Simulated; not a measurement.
# The substitutional impurity Mg_Al in AlN (P6_3mc) at charge +1, part 2 of 2

Wanted: the geometry of Mg_Al at charge +1 in AlN (P6_3mc), and the states that it brings. We take a cell of 72 host atoms with 1 Al taken out and 1 Mg put in.

Plane-wave PAW DFT, r2SCAN and HSE06; relaxation and single points of a defect supercell at fixed charge in a uniform background.

So far: Starting point; Relaxing the atoms, r2SCAN.

## Step 2: Relaxing the atoms, r2SCAN (continued)

Level of this step: plane-wave PAW DFT, r2SCAN; relaxation of all atoms of a supercell at fixed charge in a uniform background; PAW set soft_1.

The steps of the relaxation:

```csv
step,energy less that of the first step (eV),largest force component (eV/Å)
1,0.0000,2.2278
2,-1.5986,1.1723
3,-2.3289,0.6352
4,-2.3970,0.2385
5,-2.3934,0.2431
6,-2.4074,0.0138
```

Relaxation step 5 was tried and not accepted.

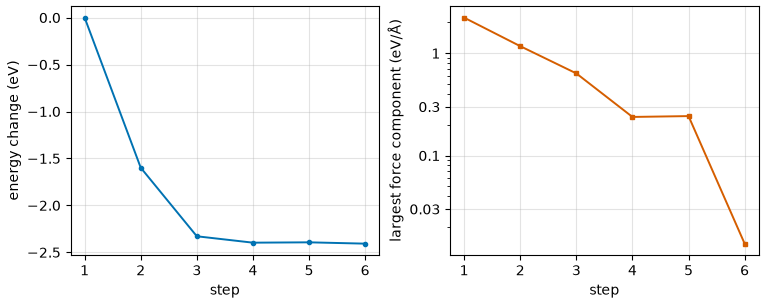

Energy and largest force along the relaxation.

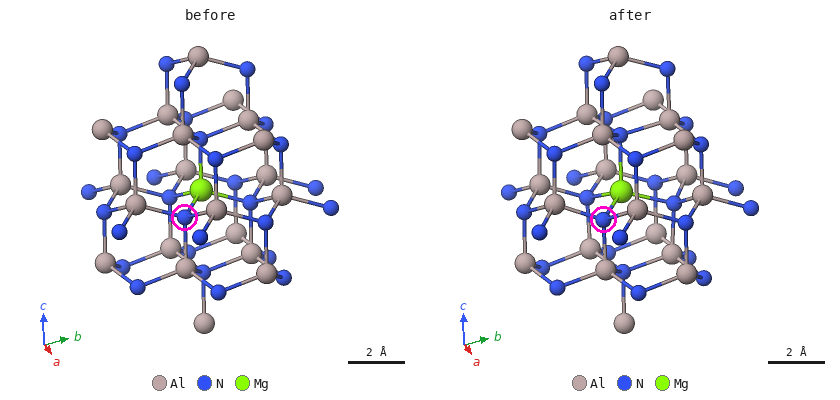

Before and after: the atoms that start within 5 Å of the centre. N35, which moves most, is ringed if it is among them.

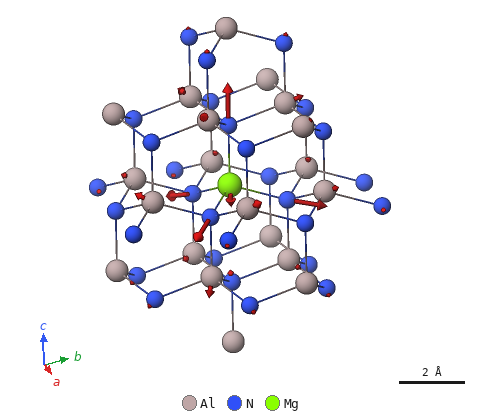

Displacements in the relaxation from the typed sites near the centre, exaggerated, the mean shift taken out; the longest in the cell stands for 0.17 Å.

The atoms that moved most (Å, from the sites as typed, ahead of the random displacement, the mean shift of all atoms taken out):

```
atom      dx      dy      dz  length
 N35   0.144  -0.081  -0.050   0.172
 N40   0.002   0.000   0.152   0.152
 N11  -0.120  -0.072  -0.034   0.144
 N43   0.003   0.138  -0.031   0.142
Mg34  -0.012   0.004  -0.058   0.060
Al33   0.020  -0.011  -0.047   0.052
Al26  -0.006  -0.041   0.022   0.047
Al58   0.031   0.028   0.021   0.046
```

The largest force component ends at 0.0138 eV/Å, within the tolerance of 0.02 eV/Å. The energy fell by 2.41 eV, counted from the randomly displaced start.

Neighbours of Mg34 at the end:

```
atom  distance (Å)
 N11         2.007
 N43         2.008
 N35         2.055
 N40         2.110
 N36         2.996
 Al9         3.043
Al41         3.043
Al33         3.079
Al10         3.111
Al42         3.111
 Al2         3.131
Al66         3.135
```

## Step 3: Geometry, HSE06

A change of functional changes the forces, most of all where a carrier localises, so the structure is relaxed again under HSE06.

Input file qp1_M2.hrelax/input.yaml:

```yaml
crystal:
  checkpoint: "../qp1_M2.relax.run"
  host: checkpoint
total_charge: 1
basis:
  ecutwfc: 420
  xc_grid: 2
hamiltonian:
  xc: hse06
  pseudopotentials: { kind: paw, paw: { folder: soft_1 } }
kpoints:
  mp_grid: { grid: [1, 1, 1], shift: [0.25, 0.25, 0.25] }
magnetization:
  spin_polarized: true
  initial_magnetization: 2
  spin_locking: { lock_magnetization: hard }
scf:
  occupations: { method: fixed }
  max_iter: 80
output:
  forces: true
  charged_corrections:
    epsilon: [4.49, 4.49, 4.72]
    static_epsilon: [8.15, 8.15, 9.65]
    defect_position: [0.444444, 0.555556, 0.499602]
relax:
  f_tol: 0.03
  max_steps: 40
  escape_saddle: false
checkpoint:
  write: "../qp1_M2.hrelax.run"
  compress: false
  write_wavefunctions: true
  write_every: 100000
```

Started as:

```
$ dft run input.yaml --threads 8 --pin off --max-ram 18841MiB --backend cpu --events-out ev --progress --plain --runs-dir out
```

Numbers of over 12 decimals in the logs are rounded to 6 here.

The program printed:

```text
[...]
Warning: kpoints.mp_grid.shift: disabling space-group detection — at a shift other than 0 and half a step a hybrid functional's run that is held to the crystal's symmetry can end above its lowest state, and by default nothing tells of it, so the full k-mesh [...]
crystal.checkpoint: the structure is that of <dir>, a `relax` run, at its step 6: its result, under r2scan at a charge of 1 e; 72 atoms read, 4 with a starting moment; this deck's functional is hse06; [...]
exact exchange: scf.exx.singularity resolves to wigner_seitz, which cuts the screened interaction at the faces of the exchange supercell's Wigner-Seitz cell, so that each pair interacts once, at the shortest of its separations (the periodic images that this [...]
[...]
davidson cushion auto → on  (no smearing: the cushion is to keep the highest requested band from converging to the state above it; pin scf.eigensolver.cushion to override)
Crystal: 72 atoms, lattice volume = 748.907 Å³
Basis set: ecut = 420 eV, 14685 PW (Γ), exchange–correlation on 128×128×144 points (8 copies of the dense FFT grid, shifted against one another)
Bands: 220, of which v1, the nominal top of the filled ones, is band 147 counted from 1 (146 counted from 0)
Symmetry: 1 space group operations
k-points: 1
[...]
Starting moments: Σ|m| = 2 μB on 4 of 72 sites
[...]
SCF iter  19: F=-34663.776220 eV  HF=-34663.776220 eV  |F-HF|=1.48e-8  |Δ(HF+E_count)|=   7.31e-8  Δρ=2.16e-6 (↑1.98e-6 ↓2.16e-6)  dr2=4.04e-8  dr2_m=2.17e-8  M=2.000 μB ∫|m|=2.161 μB  ethr=2.23e-10  ⟨swp⟩=3.0  Hψ=1030  notcnv=0
SCF 1 converged in 19 iterations: F = -34663.776220 eV  dr2 = 4.04e-8
[...]
Starting moments: Σ|m| = 2 μB on 4 of 72 sites; this step starts from the density that it was given
[...]
Exchange kernel: α = 0.2500, screened, ω = 0.2079 Å⁻¹, Wigner–Seitz truncation, v(0) = 858.6100 eV·Å³, q-mesh 1×1×1, nearest image of the exchange supercell L = 9.32 Å, pair-density grid 45×45×48, without the augmentation charges, whose exchange is taken in [...]
Frozen-core exchange: fock
[...]
SCF iter   7: F=-34679.704152 eV  HF=-34679.704212 eV  |F-HF|=6.01e-5  |Δ(HF+E_count)|=   4.97e-5  Δρ=1.04e-4 (↑1.04e-4 ↓6.18e-5)  dr2=9.32e-5  dr2_m=3.50e-5  M=2.000 μB ∫|m|=2.333 μB  ethr=1.43e-7  ⟨swp⟩=4.0  Hψ=1337  notcnv=0
SCF 2 stopped early in 7 iterations: F = -34679.704152 eV  dr2 = 9.32e-5
  Residual-converged pass: ⟨swp⟩=4.0  Hψ=1125  notcnv=0  max |occ|·‖R‖ = 5.9e-6 eV (tolerance 6.7e-6 eV)  dr2=9.41e-5  dr2_m=3.50e-5  dr2_onsite=8.47e-6  max |Δocc| = 0.0e0
hybrid outer 1: dexx = +2.581e-1 eV, tail = 3.53e-4 eV
SCF iter   1: F=—  HF=-34679.702981 eV  |F-HF|=—  |Δ(HF+E_count)|=         —  Δρ=5.59e-5 (↑5.59e-5 ↓2.64e-5)  dr2=4.39e-5  dr2_m=6.07e-6  M=2.000 μB ∫|m|=2.334 μB  β_m=0.30  ethr=6.00e-7  ⟨swp⟩=3.0  Hψ=983  notcnv=0
[...]
SCF iter   8: F=-34679.702988 eV  HF=-34679.702988 eV  |F-HF|=8.89e-9  |Δ(HF+E_count)|=   8.88e-9  Δρ=8.43e-7 (↑6.96e-7 ↓8.43e-7)  dr2=1.23e-8  dr2_m=1.74e-9  M=2.000 μB ∫|m|=2.334 μB  ethr=3.02e-11  ⟨swp⟩=5.0  Hψ=1208  notcnv=0
SCF 3 converged in 8 iterations: F = -34679.702988 eV  dr2 = 1.23e-8
[...]
hybrid outer 2: dexx = +2.119e-5 eV, tail = 4.63e-8 eV, Δε = 5.74e-3 eV (about 1.05e-4 eV left of the loop's levels), ΔF = 7.43e-3 eV/Å (tail 4.12e-4)
WARN: the filled states extend beyond the cell (their overlap across the Brillouin zone is 0.254, against 0 in a metal and nearly 1 for localised states). With one k-point a hybrid's gap, moments and forces can then be wrong. [...]
this state was not tested for a lower state beside it, because the functional holds exact exchange (a hybrid, or Hartree-Fock), whose exchange loop this test does not read (fock_operator); [...]
relax step   1: F+E_penalty+E_count = -34679.70298805 eV  Δ(F+E_penalty+E_count) = +0.000e0 eV  max|allowed force component| = 4.135e-1 eV/Å  Δτ_max = 0.0000 Å  (34 SCF iters, accepted)
[...]
relax step   2: F+E_penalty+E_count = -34679.73091287 eV  Δ(F+E_penalty+E_count) = -2.792e-2 eV  max|allowed force component| = 2.515e-1 eV/Å  Δτ_max = 0.0119 Å  (10 SCF iters, dr2 threshold 1.07e-5 eV, accepted)
relax step   3: F+E_penalty+E_count = -34679.75375901 eV  Δ(F+E_penalty+E_count) = -2.285e-2 eV  max|allowed force component| = 8.388e-2 eV/Å  Δτ_max = 0.0270 Å  (12 SCF iters, dr2 threshold 3.95e-6 eV, accepted)
[...]
relax step   4: F+E_penalty+E_count = -34679.75498381 eV  Δ(F+E_penalty+E_count) = -1.225e-3 eV  max|allowed force component| = 1.254e-2 eV/Å  Δτ_max = 0.0044 Å  (11 SCF iters, accepted)
hybrid SCF converged: 2 outer / 11 inner (+0 warm-up), last move |dexx| = 1.87e-7 eV, tail = 6.54e-8 eV
Magnetization: 2.0000 μB (148.0000 up, 146.0000 down)
Absolute magnetization: 2.3163 μB (∫|ρ↑−ρ↓|, with the PAW one-centre terms)
[...]
Per-site moments (μB) at R_I (Å): [(-3.213725752393437e-5, 0.775967), (-0.000508501, 0.763413), (0.00479698, 0.769659), [... 69 left out ...]
Free energy (F): -34679.754984 eV
[...]
Internal energy: -34679.754984 eV  (E = F + TS)
E sigma→0 (E₀):  -34679.754984 eV
Fermi energy:    6.050673 (↑ 5.989920, ↓ 6.050673) eV
[...]
--- Forces (eV/Å), atoms counted from 1 ---
  atom   1  Al     0.00335002     0.00029709    -0.00117488
  atom   2  Al     0.00464797     0.01097939     0.00434902
  [... 6 atoms left out ...]
  atom   9  Al     0.00356387     0.00295624    -0.00158352
  [... 1 atom left out ...]
  atom  11  N      0.00616405     0.00424927     0.01254245
  [... 1 atom left out ...]
  atom  13  Al    -0.00160936     0.00093162    -0.00453343
  [... 20 atoms left out ...]
  atom  34  Mg    -0.00756783     0.00330507    -0.00621140
  atom  35  N     -0.00082214    -0.00115657     0.00652741
  atom  36  N      0.00501915    -0.00240796     0.00303843
  [... 3 atoms left out ...]
  atom  40  N     -0.00285066    -0.00102468    -0.00382056
  atom  41  Al    -0.00070716    -0.00144817    -0.00009400
  [... 1 atom left out ...]
  atom  43  N     -0.00380460    -0.00497649     0.01077108
  [... 1 atom left out ...]
  atom  45  Al    -0.00297450     0.00254832    -0.00537410
  [... 27 atoms left out ...]
  max |Σ_I F_I| component: 2.32e-4 eV/Å
[...]
--- Band table (eV) ---
[...]
guard bands above this table: 20 of the run's 220 bands. The solve was not asked for them (output.publish_guard_bands: true or output.eigenvalues: true publishes all)
--- Relaxed structure (4 steps of the walk, 4 accepted, 0 SCFs on fresh bases) ---
  F+E_penalty+E_count = -34679.75498381 eV   max|allowed force component| = 1.254e-2 eV/Å
  atoms:
    - { symbol: Al, position: [0.221325, 0.110514, 0.249209], spin: 0.0 }
    - { symbol: Al, position: [0.107459, 0.219583, 0.500002], spin: 0.0 }
    [... 6 atoms left out ...]
    - { symbol: Al, position: [0.218901, 0.442162, 0.249185], spin: 0.0 }
    [... 1 atom left out ...]
    - { symbol: N, position: [0.206385, 0.435587, 0.438202], spin: 0.319149 }
    [... 1 atom left out ...]
    - { symbol: Al, position: [0.213720, 0.440112, 0.751576], spin: 0.0 }
    [... 20 atoms left out ...]
    - { symbol: Mg, position: [0.442742, 0.556628, 0.491338], spin: 0.0 }
    - { symbol: N, position: [0.567456, 0.432219, 0.434330], spin: 0.659574 }
    - { symbol: N, position: [0.444403, 0.555359, 0.193884], spin: 0.0 }
    [... 3 atoms left out ...]
    - { symbol: N, position: [0.444556, 0.555339, 0.709069], spin: 0.680851 }
    - { symbol: Al, position: [0.557552, 0.780812, 0.249080], spin: 0.0 }
    [... 1 atom left out ...]
    - { symbol: N, position: [0.564170, 0.793435, 0.438280], spin: 0.340426 }
    [... 1 atom left out ...]
    - { symbol: Al, position: [0.559631, 0.785985, 0.751827], spin: 0.0 }
    [... 27 atoms left out ...]
```

Elapsed: 12 min, on 8 threads of Arm Neoverse V1, shared host; peak memory 3.5 GiB.

Relaxation path:

```csv
step,energy less that of the first step (eV),largest force component (eV/Å)
1,0.0000,0.4135
2,-0.0279,0.2515
3,-0.0508,0.0839
4,-0.0520,0.0125
```

The atoms that moved most (Å):

| atom | dx | dy | dz | length |
| --- | --- | --- | --- | --- |
| Al33 | 0.001 | 0.000 | -0.033 | 0.033 |
| N35 | 0.025 | -0.016 | -0.013 | 0.033 |
| N40 | 0.001 | -0.001 | 0.032 | 0.032 |
| Al37 | 0.021 | -0.012 | 0.016 | 0.029 |
| Al26 | -0.007 | -0.027 | 0.005 | 0.028 |
| Mg34 | -0.008 | 0.005 | -0.026 | 0.028 |
| Al58 | 0.021 | 0.015 | 0.006 | 0.027 |
| Al45 | -0.001 | 0.026 | 0.005 | 0.027 |

The largest force component ends at 0.0125 eV/Å, within the tolerance of 0.03 eV/Å. The energy fell by 0.05 eV.

Neighbours of Mg34 at the end:

| atom | distance (Å) |
| --- | --- |
| N11 | 1.980 |
| N43 | 1.983 |
| N35 | 2.089 |
| N40 | 2.168 |
| N36 | 2.962 |
| Al9 | 3.013 |
| Al41 | 3.015 |
| Al33 | 3.091 |
| Al10 | 3.098 |
| Al42 | 3.100 |
| Al2 | 3.134 |
| Al66 | 3.138 |

## Step 4: Levels and charges at this geometry

This run also reports how far each state near the gap is spread, and the spin density at the nuclei.

Input file qp1_M2.hyb/input.yaml:

```yaml
crystal:
  checkpoint: "../qp1_M2.hrelax.run"
  host: checkpoint
total_charge: 1
basis:
  ecutwfc: 420
  xc_grid: 2
hamiltonian:
  xc: hse06
  pseudopotentials: { kind: paw, paw: { folder: soft_1 } }
kpoints:
  mp_grid: { grid: [1, 1, 1], shift: [0.25, 0.25, 0.25] }
magnetization:
  spin_polarized: true
  initial_magnetization: 2
  spin_locking: { lock_magnetization: hard }
scf:
  occupations: { method: fixed }
  max_iter: 80
output:
  forces: true
  charged_corrections:
    epsilon: [4.49, 4.49, 4.72]
    static_epsilon: [8.15, 8.15, 9.65]
    defect_position: [0.444444, 0.555556, 0.499602]
  eigenvalues: true
  eigenstates: { localisation: true }
  populations: true
  efg: {}
  write_density: true
  write_potential: true
  volumetric_format: npy
checkpoint:
  read: "../qp1_M2.hrelax.run"
  write: "../qp1_M2.hyb.run"
  compress: false
  write_wavefunctions: false
  write_every: 100000
```

The program printed:

```text
[...]
Warning: checkpoint.read: spin seed differs: saved <digest>, current <digest>; [...]
[...]
Crystal: 72 atoms, lattice volume = 748.907 Å³
Basis set: ecut = 420 eV, 14685 PW (Γ), exchange–correlation on 128×128×144 points (8 copies of the dense FFT grid, shifted against one another)
Bands: 220, of which v1, the nominal top of the filled ones, is band 147 counted from 1 (146 counted from 0)
Symmetry: 1 space group operations
k-points: 1
[...]
Stability of the state it starts from, as read at its close in the collinear treatment: not read, because the functional holds exact exchange (a hybrid, or Hartree-Fock), whose exchange loop this test does not read (fock_operator); its run was given moments
[...]
Frozen-core exchange: fock
[...]
atom  42  Al V_zz =    -0.888629   η = 0.3214   by run symmetry: not_imposed
[...]
atom  43  N  V_zz =    +1.730781   η = 0.3264   by run symmetry: not_imposed
[...]
F Makov-Payne    = n/a  (the rows are of the electrons' constant alone; dft place-levels tells what screens the charge)
[...]
--- Band table (eV) ---
[...]
--- Löwdin populations: 72 sites ---
  site symbol       q [e]    m [muB]
     0     Al      1.8746    -0.0014
     1     Al      1.8961    -0.0080
  [... 6 atoms left out ...]
     8     Al      1.9063    -0.0051
     9     Al      1.9030    -0.0066
    10      N      6.1368     0.1599
  [... 22 atoms left out ...]
    33     Mg      8.3822    -0.0276
    34      N      5.8890     0.6562
    35      N      6.0407     0.0176
  [... 3 atoms left out ...]
    39      N      5.8671     0.6734
    40     Al      1.9063    -0.0056
    41     Al      1.9034    -0.0077
    42      N      6.1296     0.1756
  [... 29 atoms left out ...]
  spilling = 0.008129 (of n_electrons = 294.000000)
[key lines of the parts left out:]
Magnetization: 2.0000 μB (148.0000 up, 146.0000 down)
Free energy (F): -34679.754984 eV
Fermi energy:    6.050676 (↑ 5.989914, ↓ 6.050676) eV
```

It took 2.5 min on 8 threads; peak memory 3.1 GiB.

From eigenstates.tsv, first k-point; energies on the run's zero. The participation number counts the atoms that a state is spread over, of 72; bands count from 0.

```csv
spin,band,energy (eV),occupation,participation,largest share on,share
down,140,5.637,1.00,39.4,N63,0.05
down,141,5.745,1.00,38.7,N43,0.07
down,142,5.796,1.00,36.5,N36,0.07
down,143,5.838,1.00,36.4,N11,0.07
down,144,5.913,1.00,35.0,N23,0.06
down,145,6.051,1.00,34.2,N11,0.08
down,146,7.021,0.00,8.9,N35,0.24
down,147,7.310,0.00,5.3,N40,0.35
down,148,12.923,0.00,65.4,Al37,0.03
down,149,12.964,0.00,67.8,Al45,0.02
down,150,13.142,0.00,66.8,N64,0.03
up,142,5.607,1.00,41.3,N20,0.05
up,143,5.644,1.00,37.8,N51,0.06
up,144,5.793,1.00,41.4,N28,0.05
up,145,5.799,1.00,41.8,N4,0.04
up,146,5.864,1.00,36.5,N23,0.05
up,147,5.990,1.00,40.6,N68,0.04
up,148,12.914,0.00,65.3,Al37,0.03
up,149,12.956,0.00,67.4,Al45,0.03
up,150,13.094,0.00,64.4,N64,0.03
up,151,13.181,0.00,64.8,Al18,0.03
up,152,13.248,0.00,63.8,Al61,0.03
```

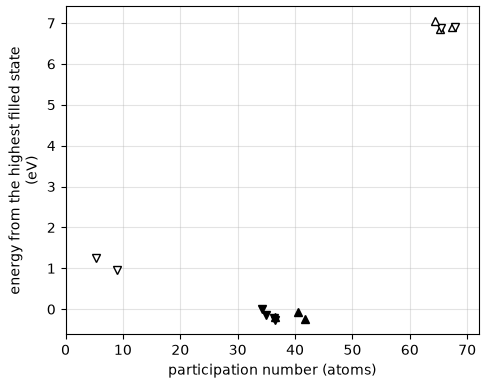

States next to the filling edge at the first k-point: energy against spread. Filled marks are occupied, open marks empty; triangles up and down are the spins.

Under HSE06 at one point at (¼, ¼, ¼), the highest filled state is spin down, spread over 34 of 72 atoms, and the lowest empty one, 0.97 eV above it, is spin down, spread over 9 of 72 atoms.

Löwdin populations of the atoms near the centre, and their excess over far atoms of the same element, which can also hold differences between inequivalent host sites (the log counts sites from 0):

```
atom  distance from the centre (Å)  electrons  excess
Mg34                          0.09      8.382       -
 N43                          2.01      6.130   0.093
 N11                          2.02      6.137   0.101
 N40                          2.09      5.867  -0.169
 N35                          2.09      5.889  -0.147
 N36                          3.04      6.041   0.005
Al41                          3.09      1.906   0.030
 Al9                          3.09      1.906   0.030
```

The largest moments in the atoms' spheres: N40 0.46, N35 0.44, N43 0.12, N11 0.11, N27 0.08, N59 0.07 μB.

Contact couplings A = (2/3) μ0 ge μB gN μN ρs / (2S h), for each element's most abundant magnetic isotope:

```
atom  isotope  distance from the centre (Å)  contact spin density (e/Å³)  A (MHz)
Al26     27Al                          3.16                       -0.176    -15.2
Al58     27Al                          3.16                       -0.171    -14.8
Al13     27Al                          3.12                       -0.153    -13.2
Mg34     25Mg                          0.09                       -0.645     13.1
Al45     27Al                          3.12                       -0.151    -13.1
Al37     27Al                          3.14                       -0.151    -13.0
Al33     27Al                          3.14                       -0.129    -11.1
 N40      14N                          2.09                        0.308      7.4
 N35      14N                          2.09                        0.307      7.3
Al42     27Al                          3.12                      -0.0848     -7.3
```

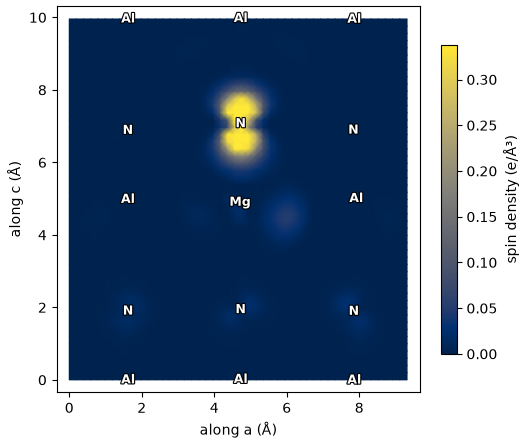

Spin density in the ac plane at fractional y = 0.556, through the centre, with atoms of Al and N and Mg within 0.45 Å of it.

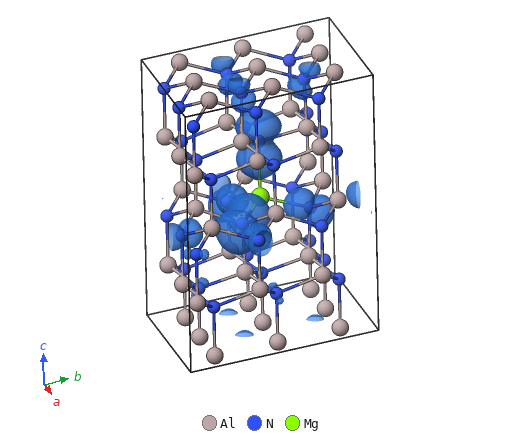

Surface of spin density = 0.024 e/Å³, which holds about 70 % of the integral of its size.

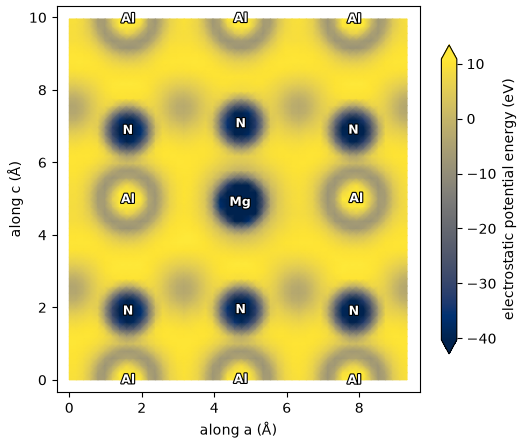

Electrostatic potential energy in the ac plane at fractional y = 0.556, through the centre, with atoms of Al and N and Mg within 0.45 Å of it. With pseudopotentials it is smooth inside the atoms' cores, unlike the true potential.

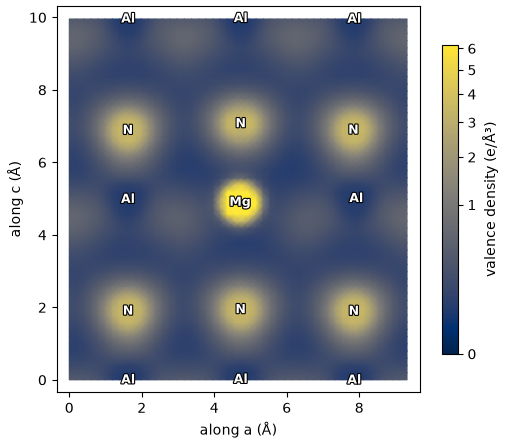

Valence density in the ac plane at fractional y = 0.556, through the centre, with atoms of Al and N and Mg within 0.45 Å of it. It is the smooth field of the valence electrons, not physical close to the nuclei. The colour scale is stretched toward low values.

## Step 5: Summary of results

```
charge                                                                 : +1
total moment                                                           : 2.00 μB, locked in the input
energy gained in the first finished relaxation of this state as set up : 2.41 eV, from the randomly displaced start
largest displacement from the ideal sites (HSE06)                      : 0.21 Å, counted against the far atoms
neighbours of Mg34 (HSE06)                                             : N 1.98, N 1.98, N 2.09, N 2.17, N 2.96, Al 3.01, Al 3.02 Å
move of Mg34 off its site                                              : 0.09 Å
highest filled state at the first k-point                              : spin down, spread over 34 of 72 atoms
lowest empty state at the first k-point                                : 0.97 eV above it, spin down, spread over 9 of 72 atoms
largest moment in an atom's sphere                                     : 0.46 μB on N40, 2.1 Å from the centre; 1 other comes within a tenth of that
largest contact hyperfine coupling                                     : -15.2 MHz (27Al, Al26)
```

At charge +1 the cell relaxes by 2.41 eV from its start (a figure that depends in part on that start) in its first finished relaxation; after the last one (HSE06) atoms stand up to 0.21 Å from the ideal sites; at the first k-point the highest filled state is spread over 34 of 72 atoms and the lowest empty one lies 0.97 eV above it. The energy fell by 2.407 eV from the randomly displaced start; against the sites as typed, N35 ends farthest off, by 0.17 Å, once the mean shift is taken out. Under HSE06, first to last step the energy falls by 0.052 eV; the largest move, 0.033 Å, is that of Al33 and 1 other atom alike. What this leaves open: one k-point off the zone centre stands for the whole zone.

[Logs are printed without paths, hosts, clocks, repeated set-up lines and the standing remarks that a program may print on its own settings, such as how far it seeks lower states.]

[Hosts, paths, dates, database ids (printed as entryN), source tags and the programs' standing remarks are cut or masked in the printed files.]

[A defect's name tells the site on which it was built; relaxed atoms can leave that site.]

[For some hosts the program warned that the k-mesh of the response run may be too coarse for force constants and the static dielectric constant; such warnings are not shown here.]
